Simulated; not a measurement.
# GdRh₃B₂: spin-wave dispersion

GdRh₃B₂ in the hexagonal space group P6/mmm; a = 5.403 Å and c = 3.112 Å. Magnons computed with LDA with a Hubbard term (U − J = 6.0 eV on Gd, a chosen value on which the result depends), from exchange couplings between the atomic moments.

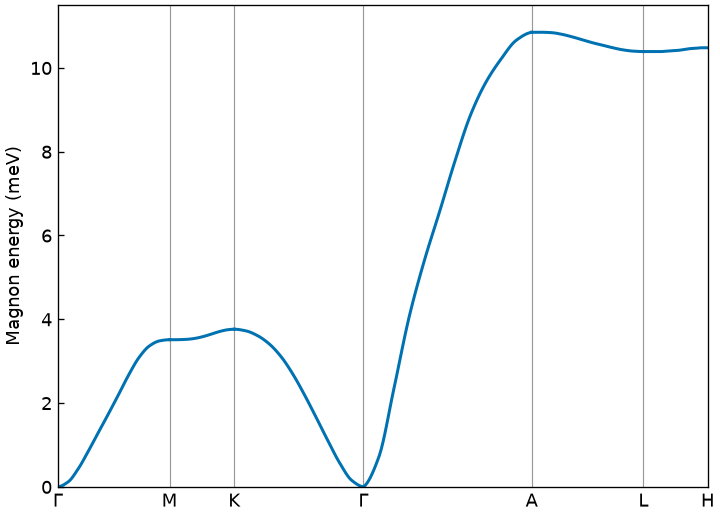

The order computed is ferromagnetic, with moments of 7.12 μB on Gd. Of the magnetic orders that were compared for this material it has the lowest energy; the real crystal may still order differently. The one branch reaches up to 10.8 meV, at A. From Γ towards M the energy starts as the square of the wavevector, as it should in a ferromagnet. Spin–orbit coupling, which would open a small gap at Γ, and the damping by electron–hole excitations are left out. In a metal that damping can wash out the upper part of the spectrum.

Cost of the run (SCF, exchange couplings and bands, from a saved state, LDA+U, spin-polarised, GdB2Rh3, 6 atoms, k-mesh 8×8×12, cutoff 420 eV): 12 min of wall time on 4 threads of Arm Neoverse V1, shared host. The earlier runs whose files it reads are not counted.
